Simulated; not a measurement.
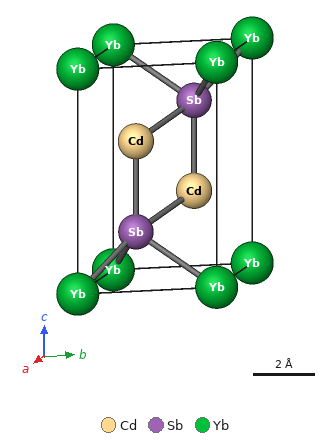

Fig. 1: The structure as given in the input (ball-and-stick view of the cell of the calculation, seen slightly off an axis). An atom can appear more than once, as a periodic image.

**Single-point calculation of YbCd$_{2}$Sb$_{2}$ (part 1 of 2)**

- system: YbCd$_{2}$Sb$_{2}$ (5 atoms in the cell)
- method: DFT PBE, scalar-relativistic, plane waves, PAW, spin-polarised

The structure derives from a Materials Project entry. It belongs to a series of runs on one base structure; here: started with a moment on Ce or Yb.

### Input file
```yaml
crystal:
  lattice:
    - [4.7337372499, 0.0, 0.0]
    - [-2.366868625, 4.0995367133, 0.0]
    - [0.0, 0.0, 7.4951113835]
  atoms:
    - { symbol: Cd, position: [0.3333333333, 0.6666666667, 0.3670676734] }
    - { symbol: Cd, position: [0.6666666667, 0.3333333333, 0.6329323266] }
    - { symbol: Sb, position: [0.3333333333, 0.6666666667, 0.769018152] }
    - { symbol: Sb, position: [0.6666666667, 0.3333333333, 0.230981848] }
    - { symbol: Yb, position: [0.0, 0.0, 0.0], spin: 1.0 }
basis:
  ecutwfc: 420
kpoints:
  mp_grid: { grid: [6, 6, 4] }
hamiltonian:
  xc: pbe
scf:
  occupations: { method: gaussian, width: 0.1 }
  lower_state_search: "off"
output:
  forces: true
  stress: true
  eigenvalues: true
  populations: true
  hubbard: { sites: [{ species: Yb, l: f }] }
magnetization:
  spin_polarized: true
```

Launch command:
```bash
dft run input.yaml --threads 8 --pin off --max-ram 14336MiB --backend cpu --events-out ev --progress --plain --runs-dir out
```

### Output
```
Yb: projections on atomic orbitals take those of the free atom [Kr 4d10] 4f14 5s2 5p6 5d0 6s2, of charge +0.00 (hamiltonian.pseudopotentials.projection_atoms); the dataset's partial waves leave at most 1.5e-4 of an orbital's norm unspanned inside its sphere
Engine: dft, aarch64-unknown-linux-gnu
Pseudopotentials: kind: paw
Pseudopotential: Cd, paw, valence charge 20, recommended cutoff 420 eV (normal), Cd.paw
Pseudopotential: Sb, paw, valence charge 15, recommended cutoff 420 eV (normal), Sb.paw
Pseudopotential: Yb, paw, valence charge 24, recommended cutoff 420 eV (normal), Yb.paw
Functional definition: PBE
  parameter kappa = 0.804
  parameter beta = 0.06672455060314922
  exchange = pbe_x(kappa = kappa, mu = beta*pi^2/3)
  correlation = pbe_c(beta = beta)
Crystal: 5 atoms, lattice volume = 145.451 Å³
Basis set: ecut = 420 eV, 2827 PW (Γ), exchange–correlation on 64×64×108 points (8 copies of the dense FFT grid, shifted against one another)
Bands: 57, of which v1, the nominal top of the filled ones, is band 47 counted from 1 (46 counted from 0)
Symmetry: 12 space group operations
Space group: P-3m1 (ITA 164), of the structure as read, at distance tolerance 5.3e-5 Å
Magnetic group: BNS 164.85 (UNI 1315), of the structure as read, at distance tolerance 5.3e-5 Å
k-points: 24 of 144
Non-local potential: Cd, projectors of the file, l = 0: 3, l = 1: 2, l = 2: 2, l = 3: 1
Non-local potential: Sb, projectors of the file, l = 0: 2, l = 1: 2, l = 2: 2, l = 3: 2
Non-local potential: Yb, projectors of the file, l = 0: 3, l = 1: 2, l = 2: 2, l = 3: 3
PAW form: soft (Blöchl's): semilocal exchange-correlation on the pseudo side does not see the compensation charge
PAW one-centre angular grid: Cd, 590 points (default); XC on 64 Gauss nodes
PAW one-centre angular grid: Sb, 590 points (default); XC on 64 Gauss nodes
PAW one-centre angular grid: Yb, 590 points (default); XC on 64 Gauss nodes
Initial density: superposition of atomic densities (chi_scale 0.1, normalization cell)
Starting moments: Σ|m| = 1 μB on 1 of 5 sites
Initial wavefunctions: pseudopotential atomic-orbital guess
Functional: x = pbe(κ = 0.804, μ = 0.2195149727645171), c = pbe(β = 0.06672455060314922)
SCF iter   1: F=—  HF=-43275.867330 eV  |F-HF|=—  |Δ(HF+E_count)|=         —  Δρ=4.25e-2 (↑2.10e-2 ↓4.25e-2)  dr2=4.55e0  dr2_m=1.04e0  M=0.004 μB ∫|m|=0.071 μB  β_m=0.30  ethr=3.10e-3  ⟨swp⟩=6.8  Hψ=11383  notcnv=0
preconditioner: auto → Resta (q_TF=auto, 2.537 Å⁻¹)  ε∞=8.3  [insulator: Δε(μ)=0.148 eV  Ē_g=8.047 eV  σ=0.100 eV  W_gap=0.70  n_scr=36 (ndim 8)  ℏωp=21.8 eV  f_vac=0.044  D(μ)=0.13/eV (n_scr^D=0)  ε∞_Penn≈8.3]
spin=Collinear: Resta preconditioning applied to the charge; magnetization (m = ρ↑ − ρ↓) channel mixes plain (no charge-response kernel on spin).
SCF iter   2: F=—  HF=-43275.486724 eV  |F-HF|=—  |Δ(HF+E_count)|=   3.81e-1  Δρ=2.22e-2 (↑2.22e-2 ↓1.92e-2)  dr2=2.88e0  dr2_m=1.69e-2  M=0.421 μB ∫|m|=0.490 μB  β_m=0.30  ethr=3.10e-3  ⟨swp⟩=3.1  Hψ=4189  notcnv=0  defer=134
preconditioner: auto → Kerker (q_TF=auto, 2.537 Å⁻¹)  [metal: Δε(μ)=0.019 eV  Ē_g=7.908 eV  σ=0.100 eV  W_gap=0.10  n_scr=36 (ndim 8)  ℏωp=21.8 eV  f_vac=0.045  D(μ)=10.33/eV (n_scr^D=110)]
spin=Collinear: Kerker preconditioning applied to the charge; magnetization (m = ρ↑ − ρ↓) channel mixes plain (no charge-response kernel on spin).
SCF iter   3: F=—  HF=-43275.668672 eV  |F-HF|=—  |Δ(HF+E_count)|=   1.82e-1  Δρ=3.56e-2 (↑9.45e-3 ↓3.56e-2)  dr2=2.66e0  dr2_m=4.94e-1  M=0.003 μB ∫|m|=0.042 μB  β_m=0.30  ethr=3.07e-3  ⟨swp⟩=2.9  Hψ=5664  notcnv=0  defer=133
SCF iter   4: F=—  HF=-43275.076916 eV  |F-HF|=—  |Δ(HF+E_count)|=   5.92e-1  Δρ=2.28e-2 (↑5.69e-3 ↓2.28e-2)  dr2=5.41e-1  dr2_m=2.34e-1  M=0.009 μB ∫|m|=0.038 μB  β_m=0.30  ethr=2.84e-3  ⟨swp⟩=3.0  Hψ=4545  notcnv=0  defer=130
SCF iter   5: F=—  HF=-43275.040721 eV  |F-HF|=—  |Δ(HF+E_count)|=   3.62e-2  Δρ=8.94e-3 (↑8.94e-3 ↓4.70e-3)  dr2=2.93e-1  dr2_m=8.71e-3  M=0.180 μB ∫|m|=0.198 μB  β_m=0.30  ethr=5.76e-4  ⟨swp⟩=3.0  Hψ=5328  notcnv=0  defer=138
SCF iter   6: F=—  HF=-43275.022162 eV  |F-HF|=—  |Δ(HF+E_count)|=   1.86e-2  Δρ=1.02e-2 (↑4.78e-3 ↓1.02e-2)  dr2=5.05e-2  dr2_m=7.29e-2  M=0.043 μB ∫|m|=0.053 μB  β_m=0.30  ethr=3.12e-4  ⟨swp⟩=2.1  Hψ=4279  notcnv=0  defer=137
SCF iter   7: F=—  HF=-43275.020501 eV  |F-HF|=—  |Δ(HF+E_count)|=   1.66e-3  Δρ=4.55e-3 (↑4.46e-3 ↓4.55e-3)  dr2=3.42e-3  dr2_m=2.67e-2  M=0.060 μB ∫|m|=0.068 μB  β_m=0.30  ethr=5.37e-5  ⟨swp⟩=2.0  Hψ=4909  notcnv=0  defer=134
SCF iter   8: F=—  HF=-43275.025308 eV  |F-HF|=—  |Δ(HF+E_count)|=   4.81e-3  Δρ=4.91e-3 (↑4.91e-3 ↓9.93e-4)  dr2=4.46e-2  dr2_m=5.99e-3  M=0.086 μB ∫|m|=0.093 μB  β_m=0.30  ethr=3.64e-6  ⟨swp⟩=2.2  Hψ=4709  notcnv=0  defer=134
SCF iter   9: F=—  HF=-43275.023966 eV  |F-HF|=—  |Δ(HF+E_count)|=   1.34e-3  Δρ=3.59e-3 (↑3.59e-3 ↓1.43e-3)  dr2=7.01e-3  dr2_m=8.26e-3  M=0.062 μB ∫|m|=0.068 μB  β_m=0.30  ethr=3.64e-6  ⟨swp⟩=2.0  Hψ=3963  notcnv=0  defer=134
SCF iter  10: F=—  HF=-43275.024058 eV  |F-HF|=—  |Δ(HF+E_count)|=   9.18e-5  Δρ=3.50e-3 (↑1.84e-3 ↓3.50e-3)  dr2=4.22e-3  dr2_m=9.45e-3  M=0.040 μB ∫|m|=0.046 μB  β_m=0.30  ethr=3.64e-6  ⟨swp⟩=2.0  Hψ=4531  notcnv=0  defer=134
Mixer restart at iter 10: flushing history
spin-set hold released at iteration 10 (site moments contracting): the magnetisation degrees of freedom join the quasi-Newton model from the next iteration; the mixer history was flushed
SCF iter  11: F=—  HF=-43275.025146 eV  |F-HF|=—  |Δ(HF+E_count)|=   1.09e-3  Δρ=2.31e-3 (↑2.31e-3 ↓8.72e-4)  dr2=3.02e-3  dr2_m=3.33e-3  M=0.048 μB ∫|m|=0.053 μB  β_m=0.40  ethr=3.64e-6  ⟨swp⟩=2.0  Hψ=4016  notcnv=0  defer=134
SCF iter  12: F=—  HF=-43275.029474 eV  |F-HF|=—  |Δ(HF+E_count)|=   4.33e-3  Δρ=4.73e-3 (↑4.93e-4 ↓4.73e-3)  dr2=3.79e-2  dr2_m=6.30e-3  M=0.018 μB ∫|m|=0.023 μB  β_m=0.11  ethr=3.22e-6  ⟨swp⟩=2.7  Hψ=5248  notcnv=0  defer=133  recentre
SCF iter  13: F=—  HF=-43275.024945 eV  |F-HF|=—  |Δ(HF+E_count)|=   4.53e-3  Δρ=1.69e-3 (↑1.35e-3 ↓1.69e-3)  dr2=4.15e-4  dr2_m=3.09e-3  M=0.033 μB ∫|m|=0.037 μB  β_m=0.18  ethr=3.22e-6  ⟨swp⟩=2.6  Hψ=4619  notcnv=0  defer=133
SCF iter  14: F=—  HF=-43275.025670 eV  |F-HF|=—  |Δ(HF+E_count)|=   7.25e-4  Δρ=1.41e-3 (↑9.66e-5 ↓1.41e-3)  dr2=3.65e-3  dr2_m=6.49e-4  M=0.014 μB ∫|m|=0.018 μB  β_m=0.23  ethr=4.41e-7  ⟨swp⟩=2.2  Hψ=4662  notcnv=0  defer=133
SCF iter  15: F=—  HF=-43275.025356 eV  |F-HF|=—  |Δ(HF+E_count)|=   3.14e-4  Δρ=1.94e-4 (↑1.90e-4 ↓1.94e-4)  dr2=1.85e-4  dr2_m=3.59e-5  M=0.006 μB ∫|m|=0.010 μB  β_m=0.46  ethr=4.41e-7  ⟨swp⟩=2.0  Hψ=4340  notcnv=0  defer=133
SCF iter  16: F=—  HF=-43275.025400 eV  |F-HF|=—  |Δ(HF+E_count)|=   4.42e-5  Δρ=2.52e-4 (↑1.32e-4 ↓2.52e-4)  dr2=1.06e-4  dr2_m=1.44e-5  M=-0.000 μB ∫|m|=0.002 μB  β_m=0.73  ethr=1.97e-7  ⟨swp⟩=2.0  Hψ=4557  notcnv=0  defer=133
SCF iter  17: F=—  HF=-43275.025522 eV  |F-HF|=—  |Δ(HF+E_count)|=   1.22e-4  Δρ=2.49e-4 (↑2.49e-4 ↓1.59e-4)  dr2=2.00e-4  dr2_m=3.21e-6  M=0.002 μB ∫|m|=0.003 μB  β_m=0.86  ethr=1.13e-7  ⟨swp⟩=2.0  Hψ=4520  notcnv=0  defer=133
SCF iter  18: F=—  HF=-43275.025523 eV  |F-HF|=—  |Δ(HF+E_count)|=   1.33e-6  Δρ=7.03e-5 (↑3.60e-5 ↓7.03e-5)  dr2=1.58e-5  dr2_m=5.00e-7  M=-0.000 μB ∫|m|=0.000 μB  β_m=0.71  ethr=1.13e-7  ⟨swp⟩=2.0  Hψ=3675  notcnv=0  defer=133
SCF iter  19: F=—  HF=-43275.025514 eV  |F-HF|=—  |Δ(HF+E_count)|=   9.47e-6  Δρ=3.43e-5 (↑3.43e-5 ↓1.37e-5)  dr2=2.81e-6  dr2_m=6.27e-7  M=-0.001 μB ∫|m|=0.001 μB  β_m=0.86  ethr=1.68e-8  ⟨swp⟩=2.0  Hψ=4255  notcnv=0  defer=133
SCF iter  20: F=—  HF=-43275.025515 eV  |F-HF|=—  |Δ(HF+E_count)|=   1.29e-6  Δρ=3.79e-5 (↑1.80e-5 ↓3.79e-5)  dr2=6.10e-6  dr2_m=1.40e-7  M=0.000 μB ∫|m|=0.000 μB  β_m=0.86  ethr=2.99e-9  ⟨swp⟩=2.0  Hψ=3656  notcnv=0  defer=133
SCF iter  21: F=—  HF=-43275.025515 eV  |F-HF|=—  |Δ(HF+E_count)|=   2.10e-7  Δρ=1.39e-5 (↑3.04e-6 ↓1.39e-5)  dr2=4.22e-7  dr2_m=7.82e-8  M=0.000 μB ∫|m|=0.000 μB  β_m=0.82  ethr=2.99e-9  ⟨swp⟩=2.0  Hψ=3450  notcnv=0  defer=133
iter 22 did not close the SCF: its close was put off for a magnetic moment that had not settled (scf_convergence_deferred on its scf_iter line)
SCF iter  22: F=-43275.025515 eV  HF=-43275.025515 eV  |F-HF|=2.20e-9  |Δ(HF+E_count)|=   6.67e-8  Δρ=2.24e-6 (↑2.24e-6 ↓2.12e-6)  dr2=2.92e-9  dr2_m=5.81e-9  M=0.000 μB ∫|m|=0.000 μB  β_m=0.76  ethr=1.06e-10  ⟨swp⟩=12.5  Hψ=15993  notcnv=0
SCF iter  23: F=-43275.025515 eV  HF=-43275.025515 eV  |F-HF|=1.60e-9  |Δ(HF+E_count)|=   2.55e-9  Δρ=4.97e-7 (↑4.72e-7 ↓4.97e-7)  dr2=1.64e-9  dr2_m=1.36e-11  M=0.000 μB ∫|m|=0.000 μB  ethr=3.11e-12  ⟨swp⟩=2.0  Hψ=8758  notcnv=0
WARN: the starting moments were not kept: the SCF closed with an absolute magnetisation of 1.1e-5 μB, where they sum to 1 μB in size (1 site). That is at most 0.1 of that sum. Measured as dr2_m measures the in/out step, that magnetisation stands 7.1e-12 eV from none, at or under the dr2_threshold of 1.0e-7 eV: it is no larger than a step whose dr2_m would equal this threshold. The system may hold no moment; this SCF shows only that its start led to no more than that. To try another start: raise the starting moments (crystal.atoms[].spin, magnetization.per_species, magnetization.initial_magnetization, or on a non-collinear deck that types none of these the spinor_matrix: blocks that start its atoms; where the total moment is fixed, keep their sum and leave initial_magnetization as it is; typed ones take the place of any that the run laid by itself, positive ones on a crystal's lanthanoids without a Hubbard term where scf.initial_density.shell_occupations: [] is typed) or, if the notice of its spin-set hold's release reads "site moments contracting" or "site moments show no strong build", lengthen the hold (scf.mixing.spin_hold: { on: { confirm: 4 } }). Each may lead to a state that holds a moment. A second SCF, from the converged charge density, with the starting moments and any scf.initial_density.shell_occupations laid on it anew, would have followed, and was not run: the deck does not ask for one (magnetization.retry_lost_moments is false, the default). To let it run, set magnetization.retry_lost_moments: true and run the deck again, where that key's refused combinations let it; where memory then withholds it, that run's warning says so.
SCF 1 converged in 23 iterations: F = -43275.025515 eV  dr2 = 1.64e-9
  greatest PAW one-centre occupation: 1.000 electrons in one spin orbital (limit 2), on the Cd atom at site 1 (counted from 0), in its partial waves of l = 0
```

Time and hardware: the PBE single point behind this (5 atoms in its input) took 8.2 s on 8 threads of Arm Neoverse V2, with a peak memory of 0.92 GiB. The host was shared, so the time is rough. The program was a development build.
